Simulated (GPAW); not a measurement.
**A GW chain in GPAW: CuI (P6_3mc)**

Wanted: ground state, empty states, screening and self-energy for CuI (P6_3mc).

Program: GPAW 26.7.0. Level of theory: LDA and many-body steps on it, plane waves. Results are calculated unless marked as measured.

**1. The starting structure**

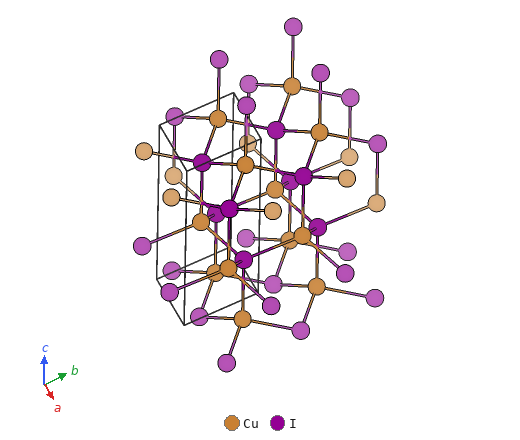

The starting structure, seen slightly off an axis (copper orange, iodine purple). 2×2×1 cells are drawn. Some periodic images of atoms are drawn too.

The cell and positions come from the Crystallography Open Database and are kept as given unless a step says otherwise. This is not the form that CuI usually takes at ambient conditions. Spin-orbit coupling is left out unless a step names it.

**2. Ground state**

This step: GPAW 26.7.0; DFT, LDA, plane waves, PAW.

The ground-state density comes first.

Input file run.py:

```python
import json
import numpy as np
from gpaw.mpi import world
from ase import Atoms
from gpaw import GPAW, PW, FermiDirac

atoms = Atoms(['Cu', 'Cu', 'I', 'I'],
    cell=[[4.3100000000, 0.0000000000, 0.0000000000],
      [-2.1550000000, 3.7325694903, 0.0000000000],
      [0.0000000000, 0.0000000000, 7.0900000000]],
    scaled_positions=[[0.3333333333, 0.6666666667, 0.0000000000],
      [0.6666666667, 0.3333333333, 0.5000000000],
      [0.3333333333, 0.6666666667, 0.3850000000],
      [0.6666666667, 0.3333333333, 0.8850000000]],
    pbc=(True, True, True))
calc = GPAW(mode=PW(600),
    xc='LDA',
    kpts={'size': (6, 6, 4), 'gamma': True},
    occupations=FermiDirac(0.001),
    nbands=-8,
    convergence={'density': 1e-6, 'bands': -3},
    maxiter=100,
    txt='gs.txt')
atoms.calc = calc
res = {'energy': atoms.get_potential_energy()}
kpts = calc.get_ibz_k_points()
res['kpts'] = kpts
res['eigenvalues'] = [calc.get_eigenvalues(kpt=k) for k in range(len(kpts))]
res['n_electrons'] = calc.get_number_of_electrons()
calc.write('gs.gpw')

if world.rank == 0:
    with open('result.json', 'w') as f:
        json.dump(res, f, default=lambda x: x.tolist())
```

Launch:

```bash
$ mpirun -n 4 gpaw python run.py
```

Numbers of over 12 decimals in the logs are rounded to 6 here.

Log:

```text
__  _  _
 | _ |_)|_||  |
 |__||  | ||/\| - 26.7.0

Input parameters:
  mode=PW(ecut=600.0),
  convergence={'density': 1e-06, 'bands': -3},
  kpts=MonkhorstPack(size=(6, 6, 4), gamma=True),
  maxiter=100,
  nbands=-8,
  occupations=Occupations(name='fermi-dirac', width=0.001, fixmagmom=False),
  xc=XC(name='LDA')
  [... matrices ...]
Diagonalizing LCAO Hamiltonian
Converting LCAO to pw mode

            I

        I   Cu

        Cu

Atoms  # Å, Bohr magnetons
|   | symbol |         x |        y |        z |    initial magnetic moments |
| 0 |     Cu | -0.000000 | 2.488380 | 0.000000 | ( 0.0000,  0.0000,  0.0000) |
| 1 |     Cu |  2.155000 | 1.244190 | 3.545000 | ( 0.0000,  0.0000,  0.0000) |
| 2 |      I | -0.000000 | 2.488380 | 2.729650 | ( 0.0000,  0.0000,  0.0000) |
| 3 |      I |  2.155000 | 1.244190 | 6.274650 | ( 0.0000,  0.0000,  0.0000) |

Unit cell  # Å
| periodic |         x |        y |        z |  lengths |     angles |
|      yes |  4.310000 | 0.000000 | 0.000000 | 4.310000 |  90.000000 |
|      yes | -2.155000 | 3.732569 | 0.000000 | 4.310000 |  90.000000 |
|      yes |  0.000000 | 0.000000 | 7.090000 | 7.090000 | 120.000000 |

Number of symmetries: 6
Symmetry operations  # r_c * U_cc + t_c -> r_c
|   | kind |            matrix            |
| 0 |  σ   |  1, 1, 0,  0,-1, 0,  0, 0, 1 |
| 1 |  E   |  1, 0, 0,  0, 1, 0,  0, 0, 1 |
| 2 |  C3  |  0, 1, 0, -1,-1, 0,  0, 0, 1 |
| 3 |  σ   |  0,-1, 0, -1, 0, 0,  0, 0, 1 |
| 4 |  σ   | -1, 0, 0,  1, 1, 0,  0, 0, 1 |
| 5 |  C3  | -1,-1, 0,  1, 0, 0,  0, 0, 1 |

BZ-sampling:
  Number of BZ points: 144
  Number of IBZ points: 24

  Monkhorst-Pack size: [6, 6, 4]
  Monkhorst-Pack shift: [0.083333, 0.083333, 0.125]

K-points  # in reciprocal-cell coordinates
|     |                                coordinates |     weight |
|   0 | (  0.00000000,   0.00000000,   0.00000000) | 0.00694444 |
|   1 | (  0.00000000,   0.00000000,   0.25000000) | 0.01388889 |
|   2 | (  0.00000000,   0.00000000,   0.50000000) | 0.00694444 |
|   3 | (  0.16666667,   0.00000000,  -0.25000000) | 0.04166667 |
|   4 | (  0.16666667,   0.00000000,   0.00000000) | 0.04166667 |
|   5 | (  0.16666667,   0.00000000,   0.25000000) | 0.04166667 |
|   6 | (  0.16666667,   0.00000000,   0.50000000) | 0.04166667 |
|   7 | (  0.33333333,  -0.16666667,   0.00000000) | 0.04166667 |
|   8 | (  0.33333333,  -0.16666667,   0.25000000) | 0.08333333 |
|   9 | (  0.33333333,  -0.16666667,   0.50000000) | 0.04166667 |
| ... |                                            |            |
|  23 | (  0.50000000,   0.50000000,   0.50000000) | 0.02083333 |

Plane wave coefficients: 3835
Cutoff: 600.0 eV

Spin-components: 1 (collinear spins)
Bands:           26
Projectors:      22
Spin-degeneracy: 2
Datatype:        complex128

  Storage: CPU
  Wave functions: 37_969_152 bytes (9_492_288 per core)
  Projectors: 35_048_448 bytes (8_762_112 per core)
  [... matrices ...]
Parallelization:
  kpt:    4
  domain: 1
  band:   1

Density:
  Valence electrons: 36.0
  Components: 1
  Grid points: [25 25 42]
  Charge: 0.0  # |e|

Potential:
  Grid points: [25 25 42]

species:
  Cu:
    name:    Copper
    Z:       29.0
    valence: 11
    core:    18
    charge:  0.0  # [|e|]
    compensation charges:
      type: gauss
      rc: 0.33  # [Å]
      lmax: 2
    cutoffs:
      filter: 2.06  # [Å]
      core: 2.43  # [Å]
    projectors
    | kind |    occ | energy [eV] | rcut [Å] |
    |   4s |  1.000 |      -4.857 |    1.164 |
    |   4p |  0.000 |      -0.783 |    1.164 |
    |   3d | 10.000 |      -5.324 |    1.058 |
    |    s |        |      22.354 |    1.164 |
    |    p |        |      26.429 |    1.164 |
    |    d |        |      21.887 |    1.058 |

    Using partial waves for Cu as LCAO basis

  I:
    name:    Iodine
    Z:       53.0
    valence: 7
    core:    46
    charge:  0.0  # [|e|]
    compensation charges:
      type: gauss
      rc: 0.37  # [Å]
      lmax: 2
    cutoffs:
      filter: 2.06  # [Å]
      core: 2.90  # [Å]
    projectors
    | kind |    occ | energy [eV] | rcut [Å] |
    |   5s |  2.000 |     -17.626 |    1.164 |
    |   5p |  5.000 |      -7.241 |    1.164 |
    |    s |        |       9.585 |    1.164 |
    |    p |        |      19.970 |    1.164 |
    |    d |        |       0.000 |    1.164 |

    Using partial waves for I as LCAO basis

Reference energy: -476669.164552  # eV

eigensolver:
  PPCG
  Converge bands: -3
  niter=2

density mixing:
  MSR1-Mixer
  Pratt-step length: 0.05
  Maximum mixing coefficient: 0.75
  Old densities: 10
  SVD Regularization: 0.005
  Good broyden scale: 1.0
  Trust region scale: 1.0
  Backstep threshold: 4.0
  History deletion threshold: 6.0
  Fourier metric: weight=20.0, sigma=0.015

occupation numbers:
  Fermi-Dirac:
    width: 0.0010  # eV

poisson solver:
  ecut: 4800.0  # eV

xc functional:
  name: None

Initialization done in: 1.044 s

convergence criteria:
- Maximum integral of absolute [dens]ity change: 1e-06 electrons / valence electron
- Maximum [total energy] change in last 3 cyles: 0.0005 eV / valence electron
- Maximum integral of absolute [eigenst]ate change: 4e-08 eV^2 / valence electron
maximum number of iterations: 100

SCF iterations
|iter     |     time |      energy | eigst |  dens |
|iter:   1|  |  -14.029473 | +0.95 |       |
|iter:   2|  |  -13.830193 | -1.40 | -1.28 |
|iter:   3|  |  -13.572911 | -1.21 | -1.36 |
|iter:   4|  |  -13.559327 | -3.19 | -1.73 |
|iter:   5|  |  -13.549007 | -2.92 | -1.91 |
|iter:   6|  |  -13.548919c| -4.55 | -3.02 |
|iter:   7|  |  -13.548910c| -6.00 | -3.36 |
|iter:   8|  |  -13.548910c| -6.88 | -3.89 |
|iter:   9|  |  -13.548910c| -7.58c| -4.81 |
|iter:  10|  |  -13.548910c| -7.83c| -5.16 |
|iter:  11|  |  -13.548910c| -8.49c| -5.90 |
|iter:  12|  |  -13.548910c| -8.51c| -6.14c|

Converged in 12 steps
SCF loop duration: 9.722 s (0.810 s/step)
Energy contributions relative to reference atoms: (reference = -476669.164552)
  [... matrices ...]
Energy contributions:
  Kinetic:          -5.580740
  Coulomb:           3.050663
  Zero:             -0.050280
  External:          0.000000
  Xc:              -10.968553
  Entropy:          -0.000000
  Spinorbit:         0.000000
  ----------------------------
  Free energy:     -13.548910
  Extrapolated:    -13.548910

dipole moment: (0.000018, 0.000032, -7.772482)  # |e|*Ang

Fermi level: 4.761
Eigenvalues  # (at kpt = [0.000, 0.000, 0.000])
| band index |      eig [eV] | occ [0-2] |
|          0 |       -10.087 |     2.000 |
|        ... |               |           |
|         10 |         2.086 |     2.000 |
|         11 |         2.086 |     2.000 |
|         12 |         2.147 |     2.000 |
|         13 |         3.253 |     2.000 |
|         14 |         3.253 |     2.000 |
|         15 |         3.696 |     2.000 |
|         16 |         3.858 |     2.000 |
|         17 |         3.858 |     2.000 |
|         18 |         4.797 |     0.000 |
|         19 |         5.655 |     0.000 |
|         20 |         8.725 |     0.000 |
|         21 |         8.725 |     0.000 |
|         22 |         8.873 |     0.000 |
|         23 |         9.808 |     0.000 |
|         24 |         9.808 |     0.000 |
|         25 |        11.370 |     0.000 |

Gap: 0.939 eV
Transition (v -> c):
  (s=0, k=0, n=17, [0.00, 0.00, 0.00]) -> (s=0, k=0, n=18, [0.00, 0.00, 0.00])
No difference between direct/indirect transitions
# Writing to gs.gpw (mode='')
  [... matrices ...]
```

Wall time 12 s (4 MPI ranks of Arm Neoverse V1, shared host); peak memory 0.9 GiB.

This step gave:

- total energy: -13.55 eV
- gap: 0.9390 eV
- k of the valence top: 0, 0, 0
- k of the conduction bottom: 0, 0, 0
- least direct gap: 0.9390 eV

The gap is direct, at Γ.

**3. Empty states on the mesh, 3×3×2 mesh, 75 bands**

The sums over transitions need many empty states on a uniform mesh; this step solves for them.

Input file run.py:

```python
import json
import numpy as np
from gpaw.mpi import world
from gpaw import GPAW

calc = GPAW('gs.gpw').fixed_density(kpts={'size': (3, 3, 2), 'gamma': True},
    nbands=87,
    convergence={'bands': 75},
    txt='nscf.txt')
calc.write('full.gpw', mode='all')
res = {}
kpts = calc.get_ibz_k_points()
res['kpts'] = kpts
res['eigenvalues'] = [calc.get_eigenvalues(kpt=k) for k in range(len(kpts))]
res['n_electrons'] = calc.get_number_of_electrons()

if world.rank == 0:
    with open('result.json', 'w') as f:
        json.dump(res, f, default=lambda x: x.tolist())
```

Launch:

```bash
$ mpirun -n 4 gpaw python run.py
```

Log:

```text
Diagonalizing LCAO Hamiltonian
Converting LCAO to pw mode
convergence criteria:
- Maximum integral of absolute [eigenst]ate change: 4e-08 eV^2 / valence electron
maximum number of iterations: 100

SCF iterations
|iter     |     time |      energy | eigst |  dens |
|iter:   1|  |             | +3.85 |       |
|iter:   2|  |             | +2.50 |       |
|iter:   3|  |             | +1.58 |       |
[...]
|iter:  13|  |             | -6.48 |       |
|iter:  14|  |             | -7.08 |       |
|iter:  15|  |             | -7.44c|       |
SCF steps: 15
  __  _  _
 | _ |_)|_||  |
 |__||  | ||/\| - 26.7.0

Input parameters:
  mode=PW(ecut=600.0),
  convergence={'bands': 75},
  gpts=array([25, 25, 42]),
  kpts=MonkhorstPack(size=(3, 3, 2), gamma=True),
  maxiter=100,
  nbands=87,
  occupations=Occupations(name='fermi-dirac', width=0.001, fixmagmom=False),
  parallel={},
  xc=XC(name='LDA')
# Writing to full.gpw (mode='all')
  [... matrices ...]

timing:  # [seconds]
  Total: 0.047  # ━━━━━━━━━━━━━━━━━━━━━━━━━━━━━━━━━━━━━━━━━━━━━━━━━━━━━━━━━━━
```

Run time: 16 s. Hardware: 4 MPI ranks; peak memory 0.87 GiB; 64 s of CPU time.

This step gave:

```yaml
gap: 0.9390 eV
k_of_the_valence_top: 0, 0, 0
k_of_the_conduction_bottom: 0, 0, 0
least_direct_gap: 0.9390 eV
k_points_computed: 6
lowest_point_of_the_top_converged_band_above_the_valence_top: 31.66 eV
```

On this mesh the gap is 0.939 eV.

**4. Screening and self-energy, 3×3×2 mesh, 65 bands, screening to 40 eV**

Now the one-shot GW correction: screening in the RPA, then the self-energy of the levels asked for.

This step: G0W0 on LDA, plane waves, PAW.

Input file run.py:

```python
import json
import numpy as np
from gpaw.mpi import world
from gpaw.response.g0w0 import G0W0

gw = G0W0('full.gpw',
    filename='gw',
    kpts=[0],
    bands=(16, 20),
    ecut=40,
    nbands=65,
    integrate_gamma='WS',
    ppa=True)
gw.calculate()
res = {mode: {k: v for k, v in r.items() if k != 'sigma_eskwn'}
       for mode, r in gw.all_results.items()}

if world.rank == 0:
    with open('result.json', 'w') as f:
        json.dump(res, f, default=lambda x: x.tolist())
```

Launch:

```bash
$ mpirun -n 4 gpaw python run.py
```

Log:

```text
Using integrator: PointIntegrator
FrequencyGridDescriptor(from 0.000+0.000j to 0.000+27.211j eV, 2 points)
Nonperiodic BCs:  [False False False]
Using integrator: PointIntegrator
FrequencyGridDescriptor(from 0.000+0.000j to 0.000+27.211j eV, 2 points)
Nonperiodic BCs:  [False False False]
  ___  _ _ _
 |   || | | |
 | | || | | |
 |__ ||_____|
 |___|

BZ k-points: Symmetries present (total): 6

  [... matrices ...]
18 k-points: 3 x 3 x 2 Monkhorst-Pack grid + [0.000000,0.000000,1/4]
6 k-points in the irreducible part of the Brillouin zone
       k-points in crystal coordinates                weights
   0:     0.00000000    0.00000000    0.00000000          1/18
   1:     0.00000000    0.00000000    0.50000000          1/18
   2:     0.33333333    0.00000000    0.00000000          6/18
   3:     0.33333333    0.00000000    0.50000000          6/18
   4:     0.33333333    0.33333333    0.00000000          2/18
   5:     0.33333333    0.33333333    0.50000000          2/18

Distributing spins, k-points and bands (1 x 1 x 4) over 4 processes
Number of blocks: 1

Quasi particle states:
k-points (IBZ indices): [0]
Band range: (16, 20)
  [... matrices ...]
Computational parameters:
Plane wave cut-off: 40 eV
Number of bands: 65
Coulomb cutoff: None
Broadening: 0.1 eV

fxc modes: GW
Kernel: RPA
Using Godby-Needs plasmon-pole approximation:
  Fitting energy: i*E0, E0 = 1.000 Hartree
Summing all q:

Calculating screened Coulomb potential
No Coulomb truncation
FrequencyGridDescriptor(from 0.000+0.000j to 0.000+27.211j eV, 2 points)
Removing empty qpoint cache files...

Calculating chi0 body with:
    Ground state adapter containing:
    Number of spins: 1
    Number of kpoints: 18
    Number of irreducible kpoints: 6
    Number of completely occupied states: 18
    Number of partially occupied states: 18
    Occupied states memory: 7.209778 M / cpu

    Linear response parametrization:
    q_c: [0.0, 0.0, 0.0]
    Number of frequency points: 2
    Planewave cutoff: 40.0
    Number of bands: 65
    Number of planewaves: 67
    Broadening (eta): 1e-06
    comm.size: 4
    kncomm.size: 4
    blockcomm.size: 1

    Memory estimate of potentially large arrays:
        chi0_wGG: 0.136993 M / cpu
Integrating chi0 body.

Symmetries of q_c:
    Direct symmetries (Uq -> q): 6
    Indirect symmetries (TUq -> q): 6
In total 12 allowed symmetries.

  [... matrices ...]
6 groups of equivalent kpoints. 66.666667% reduction.

Integral kind: response function
Integrating chi0 head and wings.

Symmetries of q_c:
    Direct symmetries (Uq -> q): 6
    Indirect symmetries (TUq -> q): 6
In total 12 allowed symmetries.

  [... matrices ...]
6 groups of equivalent kpoints. 66.666667% reduction.

Integral kind: response function wings

Calculating chi0 body with:
    Ground state adapter containing:
    Number of spins: 1
    Number of kpoints: 18
    Number of irreducible kpoints: 6
    Number of completely occupied states: 18
    Number of partially occupied states: 18
    Occupied states memory: 7.209778 M / cpu

[... the further q-points ...]

Results:
f:      Occupation numbers
eps:     KS-eigenvalues [eV]
vxc:     KS vxc [eV]
exx:     Exact exchange [eV]
sigma:   Self-energies [eV]
dsigma:  Self-energy derivatives
Z:       Renormalization factors
qp:      QP-energies [eV]

k-point 0 (0): (0.000, 0.000, 0.000)                GW
band       f     eps     vxc     exx   sigma  dsigma       Z      qp
                                                                   GW
  16   1.000   3.858 -30.112 -35.956   4.876  -0.325   0.754   3.128
  17   1.000   3.858 -30.112 -35.956   4.876  -0.325   0.754   3.128
  18   0.000   4.797 -13.149  -8.337  -3.311  -0.237   0.808   6.010
  19   0.000   5.655 -13.567  -8.827  -3.291  -0.247   0.802   6.817
```

It took 11 s on 4 MPI ranks; peak memory 1.2 GiB; 44 s of CPU time.

This step gave:

```yaml
g0w0_gap_on_the_points_computed: 2.882 eV
least_direct_g0w0_gap_on_the_computed_points: 2.882 eV
z_at_the_valence_top: 0.7545
z_at_the_conduction_bottom: 0.8082
starting_gap_on_the_mesh: 0.9390 eV
k_of_the_valence_top: 0, 0, 0
k_of_the_conduction_bottom: 0, 0, 0
```

The gap on the mesh goes from 0.94 eV to 2.88 eV, a correction of +1.94 eV.

Limits: finite bands, cutoff and mesh; d shell near the gap, gap tends to lie low; no spin-orbit coupling; coarse k mesh. v1 is the top filled band, c1 the lowest empty one. The levels before and after the correction (eV, zero at the valence-band top of each column):

```
           conduction bottom  valence top
Kohn-Sham               0.94         0.00
     G0W0               2.88         0.00
```

```csv
,level,energy (eV)
Kohn-Sham,Γ v2-v1,0.000
Kohn-Sham,Γ c1,0.939
Kohn-Sham,Γ c2,1.797
G0W0,Γ v2-v1,0.000
G0W0,Γ c1,2.882
G0W0,Γ c2,3.689
```

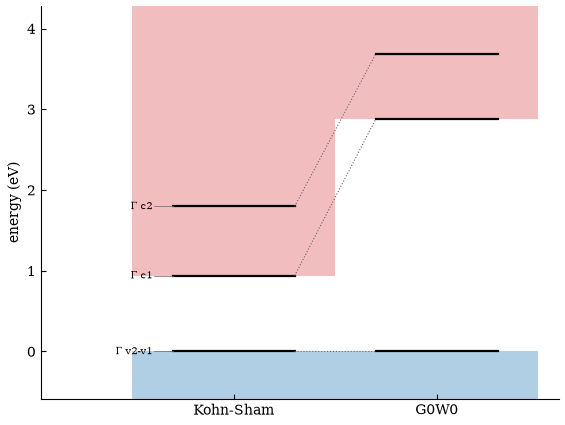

Levels before and after the correction. Shaded: valence and conduction bands.

**5. Where the time went**

Times are wall times on 4 MPI ranks of Arm Neoverse V1, shared host, good to a factor of about two.

```csv
step,time,share,memory (GiB)
ground state,12 s,31 %,0.9
empty states on the mesh,16 s,41 %,0.87
screening and self-energy,11 s,28 %,1.2
```

**6. Results**

```
LDA gap              : 0.94 eV, direct
G0W0 gap on the mesh : 2.88 eV
GW settings          : 3×3×2 mesh, 65 bands, screening to 40 eV, Godby-Needs plasmon pole
known limits         : not at the basis limit; d shell near the gap, gap tends to lie low; no spin-orbit coupling; coarse k mesh
```

G0W0 moves the gap on the mesh from 0.94 eV to 2.88 eV (+1.94 eV), with Z of 0.75 and 0.81 at the edges. Only 1 of the mesh's irreducible points was corrected, so a valley elsewhere could overtake. Bands and cutoff are finite, so the gap is not at the basis limit. The miss can reach some tenths of an eV and take either sign; the mesh is an error of its own. These stock PAW sets were not made for GW; the filled d or f shell of I lies in the frozen core, which bears on start and correction. In the G0W0 run levels were corrected at 1 k point alone, so a gap called «on the mesh» is the least over those, and an edge elsewhere would be missed. The 3×3×2 mesh is coarse for this cell, which bears on the long-range parts of exchange and screening. A d shell, filled or nearly so, lies near the gap. One-shot GW converges very slowly in bands there, not always from below, and on a semilocal start the gap tends to come out low; starts rich in exact exchange can overshoot instead. The many-body steps are scalar-relativistic: spin-orbit coupling is not in them.

[Paths, hosts, dates, memory and timing lines, banners, echoed tables and standing remarks are left out of the program output.]

[Logs are printed without paths, hosts, clocks, repeated set-up lines and the standing remarks that a program may print on its own settings, such as how far it seeks lower states.]

[Runs of the session that timed out or met a known fault of the program may be left out.]

[Hosts, paths, dates, database ids (printed as entryN), source tags and the programs' standing remarks are cut or masked in the printed files.]
